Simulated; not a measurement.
# SrO: density of states around the gap, and what it means for S

SrO (space group Fm3̄m, No. 225); a = 5.133 Å. Bands from Quantum ESPRESSO (PBE, 18 × 18 × 18 k-points) were interpolated to a fine mesh. Transport follows from them with one relaxation time τ for all states and with bands that stay as they are when carriers are added.

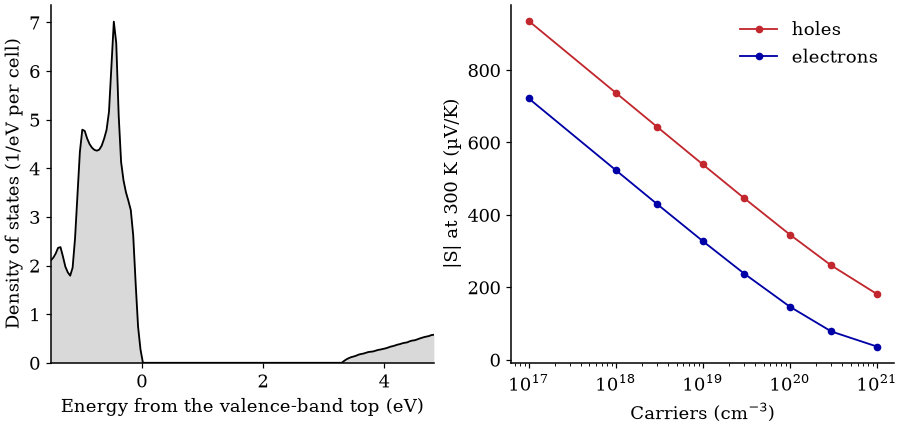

The computed gap is 3.32 eV; gaps from PBE are as a rule too small. Within 0.3 eV of the edges of the gap the cell has 0.68 states below and 0.035 above, both spins counted. Where an edge holds more states, the same number of carriers leaves the Fermi level further out of the band, so |S| is larger for holes: 346 against 146 µV/K for electrons at 10²⁰ cm⁻³.

Measured cost of this study's runs, whether or not they are used above (SrO, 2 atoms), on shared hosts:

| program | run | level | k-mesh | cutoff | dense mesh | hardware | runs | wall time |
| --- | --- | --- | --- | --- | --- | --- | --- | --- |
| Quantum ESPRESSO's pw.x | SCF | PBE | 6×6×6 | 84 Ry | – | 4 MPI ranks of Intel Xeon 6975P-C (Granite Rapids) | 7 | 2.5 to 4.2 s each |
| Quantum ESPRESSO's pw.x | SCF | PBE | 8×8×8 | 84 Ry | – | 4 MPI ranks of Intel Xeon 6975P-C (Granite Rapids) | 1 | 4.8 s |
| Quantum ESPRESSO's pw.x | states at fixed density | PBE | 22×22×22 | 84 Ry | 22×22×22 | 4 MPI ranks of Intel Xeon 6975P-C (Granite Rapids) | 1 | 22 s |
| Quantum ESPRESSO's pw.x | bands at fixed density | PBE | – | 84 Ry | – | 4 MPI ranks of Intel Xeon 6975P-C (Granite Rapids) | 7 | 1.3 to 16 s each |
| Quantum ESPRESSO's ph.x | phonons by linear response | PBE | 8×8×8 | 84 Ry | – | 4 MPI ranks of Intel Xeon 6975P-C (Granite Rapids) | 1 | 59 s |
| Quantum ESPRESSO's dynmat.x | zone-centre modes, IR and Raman | PBE | 8×8×8 | 84 Ry | – | 1 thread of Intel Xeon 6975P-C (Granite Rapids) | 2 | 0.61 s each |
| Quantum ESPRESSO's pw.x | SCF | PBE, spin-orbit | 8×8×8 | 84 Ry | – | 4 MPI ranks of Intel Xeon 6975P-C (Granite Rapids) | 1 | 13 s |
| Quantum ESPRESSO's pw.x | states at fixed density | PBE, spin-orbit | 16×16×16 | 84 Ry | 16×16×16 | 4 MPI ranks of Intel Xeon 6975P-C (Granite Rapids) | 1 | 46 s |
| Quantum ESPRESSO's pw.x | bands at fixed density | PBE, spin-orbit | – | 84 Ry | – | 4 MPI ranks of Intel Xeon 6975P-C (Granite Rapids) | 1 | 69 s |
| Quantum ESPRESSO's pw.x | SCF | PBE | 8×8×8 | 45 Ry | – | 4 MPI ranks of Intel Xeon 6975P-C (Granite Rapids) | 1 | 3.6 s |
| Quantum ESPRESSO's pw.x | states at fixed density | PBE | 18×18×18 | 45 Ry | 18×18×18 | 4 MPI ranks of Intel Xeon 6975P-C (Granite Rapids) | 1 | 5.2 s |
| Quantum ESPRESSO's pw.x | bands at fixed density | PBE | – | 45 Ry | – | 4 MPI ranks of Intel Xeon 6975P-C (Granite Rapids) | 1 | 5.9 s |

Each time is that of one step. Some steps read the files of earlier runs, which need not all be listed here.

[This study's Quantum ESPRESSO runs used version 7.5.]
